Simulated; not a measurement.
# NaBH6N2: valence-band photoemission, part 3 of 4

What would valence photoemission of NaBH6N2 look like, and what sets its shape?

DFT, r2SCAN, plane-wave PAW, default files, scalar-relativistic (the session's first sound run).

So far. Step 2 (Self-consistent run, DOS and bands): At this level the gap is 4.77 eV on the path. Step 3 (With PBEsol): At this level the gap is 4.17 eV on the path.

### Step 4. With LDA

This step: DFT, LDA, plane-wave PAW, default files, scalar-relativistic.

The run is repeated with LDA on the same cell, to see how much the levels hang on the functional.

Input file input.yaml:

```yaml
crystal:
  lattice:
    - [4.97456, 0.0, 0.0]
    - [0.0, 7.9607, 0.0]
    - [-4.3569432416, 0.0, 9.2730450743]
  atoms:
    - { symbol: Na, position: [0.6343, 0.59068, 0.82615] }
    - { symbol: Na, position: [0.3657, 0.09068, 0.67385] }
    - { symbol: Na, position: [0.3657, 0.40932, 0.17385] }
    - { symbol: Na, position: [0.6343, 0.90932, 0.32615] }
    - { symbol: "N", position: [0.2004, 0.9066, 0.8104] }
    - { symbol: "N", position: [0.7996, 0.4066, 0.6896] }
    - { symbol: "N", position: [0.7996, 0.0934, 0.1896] }
    - { symbol: "N", position: [0.2004, 0.5934, 0.3104] }
    - { symbol: "N", position: [0.42721, 0.80537, 0.92211] }
    - { symbol: "N", position: [0.57279, 0.30537, 0.57789] }
    - { symbol: "N", position: [0.57279, 0.19463, 0.07789] }
    - { symbol: "N", position: [0.42721, 0.69463, 0.42211] }
    - { symbol: B, position: [0.3295, 0.7408, 0.03695] }
    - { symbol: B, position: [0.6705, 0.2408, 0.46305] }
    - { symbol: B, position: [0.6705, 0.2592, 0.96305] }
    - { symbol: B, position: [0.3295, 0.7592, 0.53695] }
    - { symbol: H, position: [0.0614, 0.9564, 0.8521] }
    - { symbol: H, position: [0.9386, 0.4564, 0.6479] }
    - { symbol: H, position: [0.9386, 0.0436, 0.1479] }
    - { symbol: H, position: [0.0614, 0.5436, 0.3521] }
    - { symbol: H, position: [0.1314, 0.6342, 0.9836] }
    - { symbol: H, position: [0.8686, 0.1342, 0.5164] }
    - { symbol: H, position: [0.8686, 0.3658, 0.0164] }
    - { symbol: H, position: [0.1314, 0.8658, 0.4836] }
    - { symbol: H, position: [0.0699, 0.826, 0.73014] }
    - { symbol: H, position: [0.9301, 0.326, 0.76986] }
    - { symbol: H, position: [0.9301, 0.174, 0.26986] }
    - { symbol: H, position: [0.0699, 0.674, 0.23014] }
    - { symbol: H, position: [0.6073, 0.88349, 0.96728] }
    - { symbol: H, position: [0.3927, 0.38349, 0.53272] }
    - { symbol: H, position: [0.3927, 0.11651, 0.03272] }
    - { symbol: H, position: [0.6073, 0.61651, 0.46728] }
    - { symbol: H, position: [0.5446, 0.6762, 0.13717] }
    - { symbol: H, position: [0.4554, 0.1762, 0.36283] }
    - { symbol: H, position: [0.4554, 0.3238, 0.86283] }
    - { symbol: H, position: [0.5446, 0.8238, 0.63717] }
    - { symbol: H, position: [0.227, 0.8558, 0.0866] }
    - { symbol: H, position: [0.773, 0.3558, 0.4134] }
    - { symbol: H, position: [0.773, 0.1442, 0.9134] }
    - { symbol: H, position: [0.227, 0.6442, 0.5866] }
kpoints:
  mp_grid: { grid: [4, 4, 2] }
  band_path:
    path:
      - [0.0, 0.0, 0.0]
      - [0.0, 0.5, 0.0]
      - [0.0, 0.5, 0.5]
      - [0.0, 0.0, 0.5]
      - [0.0, 0.0, 0.0]
      - [-0.5, 0.0, 0.5]
      - [-0.5, 0.5, 0.5]
      - [0.0, 0.5, 0.0]
      - [-0.5, 0.5, 0.0]
      - [-0.5, 0.0, 0.0]
    npoints: 6
scf:
  occupations: { method: fermi_dirac, width: 0.02 }
  n_extra_bands: 40
hamiltonian:
  xc: lda
  pseudopotentials: { kind: paw }
output:
  forces: true
  stress: true
  dos:
    projected:
      site_lists:
        Na: [0, 1, 2, 3]
        "N": [4, 5, 6, 7, 8, 9, 10, 11]
        B: [12, 13, 14, 15]
        H: [16, 17, 18, 19, 20, 21, 22, 23, 24, 25, 26, 27, 28, 29, 30, 31, 32, 33, 34, 35, 36, 37, 38, 39]
    de: 0.05
    e_range: [-30, 12]
    nscf_kmesh: { grid: [8, 4, 4] }
  fatbands: true
```

Run with:

```bash
dft run input.yaml --threads 4 --pin off --max-ram 8192MiB --backend cpu --events-out ev --progress --plain --runs-dir out
```

Numbers of over 12 decimals in the logs are rounded to 6 here.

Log:

```text
[...]
Crystal: 40 atoms, lattice volume = 367.222 Å³
Basis set: ecut = 420 eV, 7223 PW (Γ)
Bands: 96, of which v1, the nominal top of the filled ones, is band 56 counted from 1 (55 counted from 0)
Symmetry: 4 space group operations
[...]
k-points: 18 of 32
[...]
SCF iter   1: F=—  HF=-9840.841783 eV  |F-HF|=—  |Δ(HF+E_count)|=         —  Δρ=1.06e-2  dr2=2.91e-1  ethr=1.77e-3  ⟨swp⟩=6.0  Hψ=7781  notcnv=0  defer=203
[...]
SCF iter   8: F=-9840.722886 eV  HF=-9840.722886 eV  |F-HF|=1.45e-8  |Δ(HF+E_count)|=   4.42e-8  Δρ=2.42e-6  dr2=2.25e-8  ethr=8.93e-11  ⟨swp⟩=13.1  Hψ=9925  notcnv=0
SCF 1 converged in 8 iterations: F = -9840.722886 eV  dr2 = 2.25e-8
[...]
SCF converged after 8 iterations
Free energy (F): -9840.722886 eV
[...]
Internal energy: -9840.722886 eV  (E = F + TS)
E sigma→0 (E₀):  -9840.722886 eV
Fermi energy:    2.398953 eV
[...]
--- Forces (eV/Å), atoms counted from 1 ---
  atom   1  Na    -0.04998651     0.02029951    -0.00701734
  atom   2  Na     0.04998651     0.02029951     0.00701734
  atom   3  Na     0.04998651    -0.02029951     0.00701734
  atom   4  Na    -0.04998651    -0.02029951    -0.00701734
  atom   5  N      0.38491924    -0.45388968     0.56509648
  atom   6  N     -0.38491924    -0.45388968    -0.56509648
  atom   7  N     -0.38491924     0.45388968    -0.56509648
  atom   8  N      0.38491924     0.45388968     0.56509648
  atom   9  N     -0.65710219     0.27609289    -0.29252346
  atom  10  N      0.65710219     0.27609289     0.29252346
  atom  11  N      0.65710219    -0.27609289     0.29252346
  atom  12  N     -0.65710219    -0.27609289    -0.29252346
  atom  13  B      0.33518792     0.15343040    -0.38539086
  atom  14  B     -0.33518792     0.15343040     0.38539086
  atom  15  B     -0.33518792    -0.15343040     0.38539086
  atom  16  B      0.33518792    -0.15343040    -0.38539086
  atom  17  H     -0.08471905     0.03642389     0.08611718
  atom  18  H      0.08471905     0.03642389    -0.08611718
  atom  19  H      0.08471905    -0.03642389    -0.08611718
  atom  20  H     -0.08471905    -0.03642389     0.08611718
  atom  21  H     -0.04138595    -0.09453120     0.00896118
  atom  22  H      0.04138595    -0.09453120    -0.00896118
  atom  23  H      0.04138595     0.09453120    -0.00896118
  atom  24  H     -0.04138595     0.09453120     0.00896118
  atom  25  H     -0.01080929    -0.09443556    -0.09825634
  atom  26  H      0.01080929    -0.09443556     0.09825634
  atom  27  H      0.01080929     0.09443556     0.09825634
  atom  28  H     -0.01080929     0.09443556    -0.09825634
  atom  29  H      0.09034894     0.10895627     0.05569546
  atom  30  H     -0.09034894     0.10895627    -0.05569546
  atom  31  H     -0.09034894    -0.10895627    -0.05569546
  atom  32  H      0.09034894    -0.10895627     0.05569546
  atom  33  H      0.07231124    -0.02116054     0.08602221
  atom  34  H     -0.07231124    -0.02116054    -0.08602221
  atom  35  H     -0.07231124     0.02116054    -0.08602221
  atom  36  H      0.07231124     0.02116054     0.08602221
  atom  37  H     -0.05318218     0.07958351     0.03575513
  atom  38  H      0.05318218     0.07958351    -0.03575513
  atom  39  H      0.05318218    -0.07958351    -0.03575513
  atom  40  H     -0.05318218    -0.07958351     0.03575513
  max |Σ_I F_I| component: 2.78e-16 eV/Å
--- Stress (GPa, compression-positive) ---
       -2.008754      -0.000000       0.220875
       -0.000000      -2.390581       0.000000
        0.220875       0.000000      -3.339686
  P = ⅓ Tr σ = -2.5797 GPa (-25.797 kbar)
--- Band table (eV; the first three rows and the last of 18) ---
  k-point 0: bands = [... 52 lower, -0.0403, -0.0325, 0.2265, 0.4304, 4.4871, 4.9919, 5.0404, 5.2589, ... 36 higher]
  k-point 1: bands = [... 52 lower, -0.0725, -0.0725, 0.3293, 0.3293, 4.6196, 4.6196, 5.6034, 5.6034, ... 36 higher]
  k-point 2: bands = [... 52 lower, -0.0466, -0.0418, 0.2704, 0.4146, 4.6254, 5.0614, 5.1161, 5.1351, ... 36 higher]
  k-point 17: bands = [... 52 lower, -0.0481, -0.0481, 0.1625, 0.1625, 5.0714, 5.0714, 5.4256, 5.4256, ... 36 higher]
```

Elapsed: 44 s, on 4 threads of Intel Xeon at 2.60GHz (Ice Lake), shared host; peak memory 1.6 GiB.

Numbers from this step:

```yaml
free_energy: -9840.7229 eV
fermi_energy: 2.399 eV
pressure: -2.580 GPa
gap_on_the_k_mesh: 3.926 eV
share_of_occupied_states_in_no_projected_shell: 0.0054 of the occupied states in the window
gap_on_the_path: 3.977 eV
least_direct_gap_on_the_path: 3.986 eV
valence_top_on_path: 0.0015 eV
```

Electronic bands along the path, in eV, zero at the valence-band maximum; v1 is the highest filled band, c1 the lowest empty one:

| point | v4 | v3 | v2 | v1 | c1 | c2 | c3 | c4 |
| --- | --- | --- | --- | --- | --- | --- | --- | --- |
| Γ | -0.47 | -0.46 | -0.20 | 0.00 | 4.06 | 4.56 | 4.61 | 4.83 |
| Z | -0.48 | -0.48 | -0.07 | -0.07 | 4.48 | 4.48 | 4.73 | 4.73 |
| D | -0.48 | -0.48 | -0.10 | -0.10 | 4.48 | 4.48 | 4.60 | 4.60 |
| B | -0.50 | -0.50 | -0.10 | -0.10 | 4.19 | 4.19 | 5.17 | 5.17 |
| Γ | -0.47 | -0.46 | -0.20 | 0.00 | 4.06 | 4.56 | 4.61 | 4.83 |
| A | -0.58 | -0.58 | -0.09 | -0.09 | 4.29 | 4.29 | 5.09 | 5.09 |
| E | -0.48 | -0.48 | -0.27 | -0.27 | 4.64 | 4.64 | 5.00 | 5.00 |
| Z | -0.48 | -0.48 | -0.07 | -0.07 | 4.48 | 4.48 | 4.73 | 4.73 |
| C2 | -0.53 | -0.53 | -0.20 | -0.20 | 4.53 | 4.53 | 5.01 | 5.01 |
| Y2 | -0.62 | -0.45 | -0.16 | -0.06 | 4.28 | 4.65 | 4.83 | 4.83 |

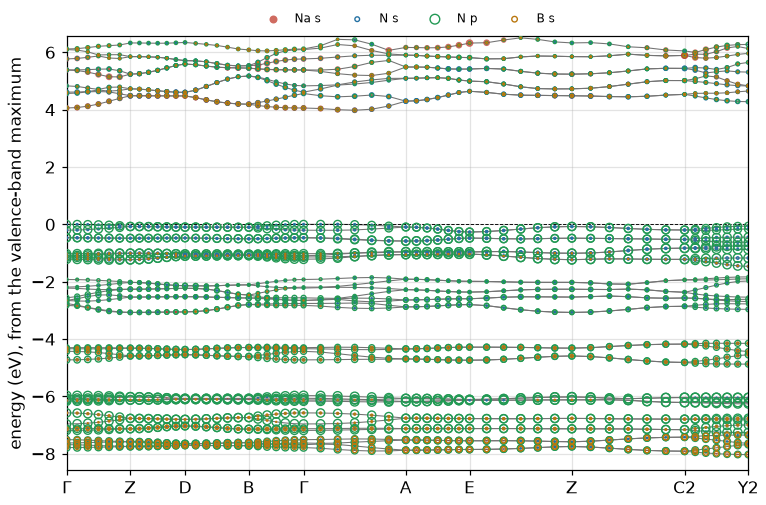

Electronic bands along the path; dots are coloured as in the legend, and their area grows with the weight.

The two runs compared:

| quantity | this run | base run | difference |
| --- | --- | --- | --- |
| gap on the path (eV) | 3.977 | 4.7735 | -0.797 |
| least direct gap on the path (eV) | 3.9865 | 4.7881 | -0.802 |
| gap on the k-mesh (eV) | 3.9256 | 4.7376 | -0.812 |

The two runs differ clearly in the gap on the k-mesh: 3.93 eV against 4.74 eV.

At this level the gap is 3.98 eV on the path.

### Step 5. A coarser DOS mesh

This step: DFT, r2SCAN, plane-wave PAW, default files, scalar-relativistic.

A coarser mesh is cheaper; this run shows what it does to the DOS.

input.yaml: that of step 4 with these lines changed.

```diff
@@ -48,15 +48,2 @@
   mp_grid: { grid: [4, 4, 2] }
-  band_path:
-    path:
-      - [0.0, 0.0, 0.0]
-      - [0.0, 0.5, 0.0]
-      - [0.0, 0.5, 0.5]
-      - [0.0, 0.0, 0.5]
-      - [0.0, 0.0, 0.0]
-      - [-0.5, 0.0, 0.5]
-      - [-0.5, 0.5, 0.5]
-      - [0.0, 0.5, 0.0]
-      - [-0.5, 0.5, 0.0]
-      - [-0.5, 0.0, 0.0]
-    npoints: 6
 scf:
@@ -65,3 +52,3 @@
 hamiltonian:
-  xc: lda
+  xc: r2scan
   pseudopotentials: { kind: paw }
@@ -79,3 +66,2 @@
     e_range: [-30, 12]
-    nscf_kmesh: { grid: [8, 4, 4] }
-  fatbands: true
+    nscf_kmesh: { grid: [4, 2, 2] }
```

Log:

```text
[...]
Crystal: 40 atoms, lattice volume = 367.222 Å³
Basis set: ecut = 500 eV, 9299 PW (Γ), exchange–correlation on 160×240×300 points (64 copies of the dense FFT grid, shifted against one another)
Bands: 96, of which v1, the nominal top of the filled ones, is band 56 counted from 1 (55 counted from 0)
Symmetry: 4 space group operations
[...]
k-points: 18 of 32
[...]
SCF iter   1: F=—  HF=-10052.665576 eV  |F-HF|=—  |Δ(HF+E_count)|=         —  Δρ=7.54e-3  dr2=1.52e-1  dr2_τ=1.93e0  ethr=1.77e-3  ⟨swp⟩=6.0  Hψ=7877  notcnv=0  defer=218
[...]
SCF iter   8: F=-10052.231728 eV  HF=-10052.231728 eV  |F-HF|=1.79e-8  |Δ(HF+E_count)|=   2.31e-7  Δρ=2.73e-6  dr2=2.32e-8  dr2_τ=2.58e-9  ethr=8.93e-11  ⟨swp⟩=15.3  Hψ=11311  notcnv=0
SCF 1 converged in 8 iterations: F = -10052.231728 eV  dr2 = 2.32e-8
[...]
SCF converged after 8 iterations
Free energy (F): -10052.231728 eV
[...]
Internal energy: -10052.231728 eV  (E = F + TS)
E sigma→0 (E₀):  -10052.231728 eV
Fermi energy:    2.649452 eV
[...]
--- Forces (eV/Å), atoms counted from 1 ---
  atom   1  Na    -0.05439702     0.02242561     0.00404383
  atom   2  Na     0.05439702     0.02242561    -0.00404383
  atom   3  Na     0.05439702    -0.02242561    -0.00404383
  atom   4  Na    -0.05439702    -0.02242561     0.00404383
  atom   5  N     -0.41874958    -0.18627187     0.02357509
  atom   6  N      0.41874958    -0.18627187    -0.02357509
  atom   7  N      0.41874958     0.18627187    -0.02357509
  atom   8  N     -0.41874958     0.18627187     0.02357509
  atom   9  N      0.07029208     0.28465063     0.08687536
  atom  10  N     -0.07029208     0.28465063    -0.08687536
  atom  11  N     -0.07029208    -0.28465063    -0.08687536
  atom  12  N      0.07029208    -0.28465063     0.08687536
  atom  13  B      0.02051568     0.04259162    -0.05458938
  atom  14  B     -0.02051568     0.04259162     0.05458938
  atom  15  B     -0.02051568    -0.04259162     0.05458938
  atom  16  B      0.02051568    -0.04259162    -0.05458938
  atom  17  H      0.33329287    -0.21581288    -0.15015026
  atom  18  H     -0.33329287    -0.21581288     0.15015026
  atom  19  H     -0.33329287     0.21581288     0.15015026
  atom  20  H      0.33329287     0.21581288    -0.15015026
  atom  21  H      0.08187550     0.02775513     0.06543127
  atom  22  H     -0.08187550     0.02775513    -0.06543127
  atom  23  H     -0.08187550    -0.02775513    -0.06543127
  atom  24  H      0.08187550    -0.02775513     0.06543127
  atom  25  H      0.09883531     0.20311346     0.35176918
  atom  26  H     -0.09883531     0.20311346    -0.35176918
  atom  27  H     -0.09883531    -0.20311346    -0.35176918
  atom  28  H      0.09883531    -0.20311346     0.35176918
  atom  29  H     -0.29956588    -0.18820827    -0.16948491
  atom  30  H      0.29956588    -0.18820827     0.16948491
  atom  31  H      0.29956588     0.18820827     0.16948491
  atom  32  H     -0.29956588     0.18820827    -0.16948491
  atom  33  H     -0.00820229     0.04712573    -0.05064938
  atom  34  H      0.00820229     0.04712573     0.05064938
  atom  35  H      0.00820229    -0.04712573     0.05064938
  atom  36  H     -0.00820229    -0.04712573    -0.05064938
  atom  37  H      0.06323576    -0.08420016    -0.02195712
  atom  38  H     -0.06323576    -0.08420016     0.02195712
  atom  39  H     -0.06323576     0.08420016     0.02195712
  atom  40  H      0.06323576     0.08420016    -0.02195712
  max |Σ_I F_I| component: 5.90e-17 eV/Å
--- Stress (GPa, compression-positive) ---
       -1.426113      -0.000000      -0.346659
       -0.000000      -1.416329       0.000000
       -0.346655       0.000000      -1.971428
  P = ⅓ Tr σ = -1.6046 GPa (-16.046 kbar)
--- Band table (eV; the first three rows and the last of 18) ---
  k-point 0: bands = [... 52 lower, -0.1769, -0.1761, 0.0925, 0.2753, 5.1316, 5.6688, 5.6722, 5.9267, ... 36 higher]
  k-point 1: bands = [... 52 lower, -0.2046, -0.2046, 0.1836, 0.1836, 5.2647, 5.2647, 6.2811, 6.2811, ... 36 higher]
  k-point 2: bands = [... 52 lower, -0.1864, -0.1782, 0.1292, 0.2590, 5.2691, 5.6995, 5.7714, 5.8157, ... 36 higher]
  k-point 17: bands = [... 52 lower, -0.1759, -0.1759, 0.0335, 0.0335, 5.7078, 5.7078, 6.1365, 6.1365, ... 36 higher]
```

The job ended after 26 s (4 threads; peak memory 2.2 GiB; 1.7 min of CPU time).

A gap read on the k-mesh alone can miss the band edges.

This step gave:

```yaml
free_energy: -10052.2317 eV
fermi_energy: 2.649 eV
pressure: -1.605 GPa
gap_on_the_k_mesh: 4.738 eV
share_of_occupied_states_in_no_projected_shell: 0.0057 of the occupied states in the window
```

The DOS has structure finer than the step of the table below, so its rows give means over 2.5 eV, whole bins alone (the curve runs from -24.2 to 12.3 eV). Peaks (eV: height): total -22.65: 160, -19.25: 40, -13.85: 80.0, -6.15: 47.2; N 2p -6.15: 34.5, -1.15: 21.1, -0.95: 18.8, -0.45: 19.7; H 1s -13.85: 19.0, -6.15: 9.70, -2.65: 14.2, -2.05: 9.79; B 2p -2.95: 8.69, -2.65: 14.1, -2.35: 7.15, -2.05: 8.46; B 2s -13.85: 2.76, -8.05: 4.28, -7.85: 6.59, -4.45: 1.44.

* holds the states left over by the projection beside any projected weight of its own. Table of DOS by E, zero at the valence-band maximum; means over each step; 7 of 9 lines; values in states/eV/cell:

| E (eV) | total | N 2p | H 1s | B 2p | B 2s | N 2s | Na 3s |
| --- | --- | --- | --- | --- | --- | --- | --- |
| -22.5 | 9.60 | 0.00762 | 0.0108 | 0.00515 | 7.0e-4 | 0.00933 | 6.5e-4 |
| -20.0 | 3.20 | 0.283 | 0.591 | 0.112 | 0.0526 | 2.10 | 0.0297 |
| -17.5 | 0 | 0 | 0 | 0 | 0 | 0 | 0 |
| -15.0 | 3.20 | 0.552 | 0.761 | 0.109 | 0.111 | 1.62 | 0.0103 |
| -12.5 | 0 | 0 | 0 | 0 | 0 | 0 | 0 |
| -10.0 | 0 | 0 | 0 | 0 | 0 | 0 | 0 |
| -7.5 | 6.64 | 3.53 | 1.97 | 0.103 | 0.871 | 0.0438 | 0.0449 |
| -5.0 | 6.16 | 3.44 | 1.46 | 0.820 | 0.177 | 0.176 | 0.0390 |
| -2.5 | 6.55 | 1.09 | 2.72 | 2.53 | 0.00981 | 0.0816 | 0.0775 |
| 0.0 | 6.25 | 4.24 | 1.07 | 0.458 | 0.0193 | 0.272 | 0.108 |
| 2.5 | 0 | 0 | 0 | 0 | 0 | 0 | 0 |
| 5.0 | 3.89 | 0.369 | 1.01 | 0.429 | 0.158 | 0.518 | 0.664 |
| 7.5 | 8.96 | 1.01 | 2.00 | 0.982 | 0.198 | 0.412 | 1.13 |
| 10.0 | 11.0 | 2.00 | 2.20 | 1.14 | 0.205 | 0.435 | 0.461 |

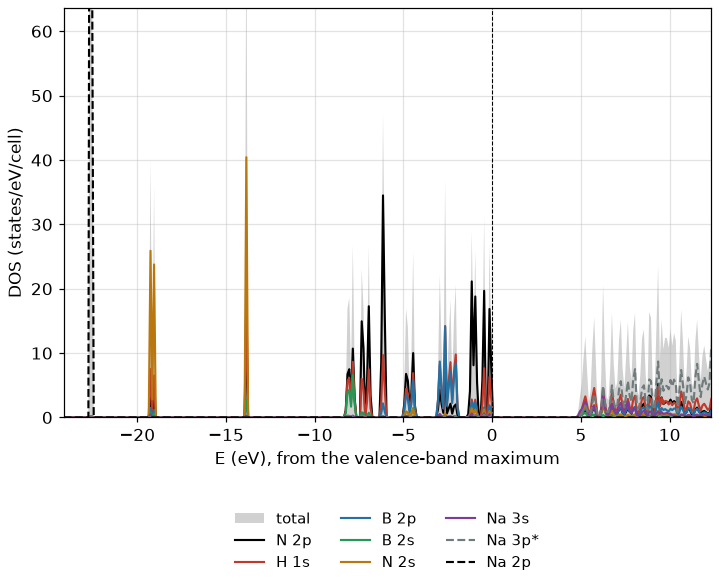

DOS against E. The peaks of deep states run off the scale.

Simulated valence spectra by photon energy, shown to 13 eV, since a deeper line would dwarf them at some energies; the 100 % can be that line's tail at the edge; this run's widths, added to any smearing of the DOS itself: Gaussian 0.2 eV, Lorentzian 0.1 eV plus 0.03 an eV of depth. The intensity by binding energy, zero at the valence-band maximum; values in % of the maximum within 13 eV:

| binding energy (eV) | 21.2 eV | 60 eV | 1253.6 eV | 1486.7 eV | 8047.8 eV |
| --- | --- | --- | --- | --- | --- |
| 0 | 48.9 | 43.7 | 39.9 | 39.7 | 38.7 |
| 2 | 51.8 | 22.2 | 13.7 | 13.5 | 12.3 |
| 4 | 8.68 | 6.70 | 9.59 | 9.68 | 9.90 |
| 6 | 71.8 | 65.3 | 26.3 | 23.9 | 11.2 |
| 8 | 58.9 | 50.3 | 72.0 | 71.8 | 65.7 |
| 10 | 1.26 | 1.62 | 4.67 | 4.70 | 4.63 |
| 12 | - | 1.83 | 11.3 | 11.7 | 13.3 |

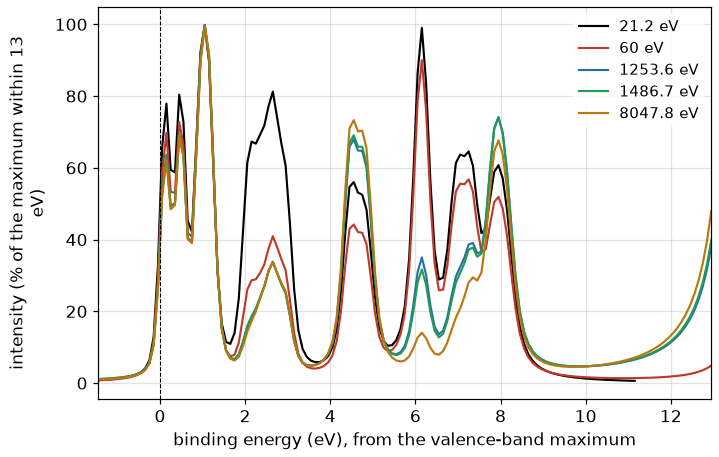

Intensity, plotted against binding energy.

Spectra as before, but with a recipe of its own (widths, and in some runs the light), which changes peak heights and what is resolved: Gaussian 0.2 eV, Lorentzian 0.1 eV plus 0.03 times the binding energy, linear light, analyser at 10°, Fermi edge at 20 K; some photon energies differ too.

(Continued in part 4 of 4.)

[Logs are printed without paths, hosts, clocks, repeated set-up lines and the standing remarks that a program may print on its own settings, such as how far it seeks lower states.]

[Hosts, paths, dates, database ids (printed as entryN), source tags and the programs' standing remarks are cut or masked in the printed files.]

[Maps of the electrostatic potential energy from the program leave out the sawtooth potential of an applied field or a dipole correction, so their vacuum need not be flat; work functions include it.]

[Peak lists hold at most the 14 tallest peaks of each spectrum; further lines can be left out.]
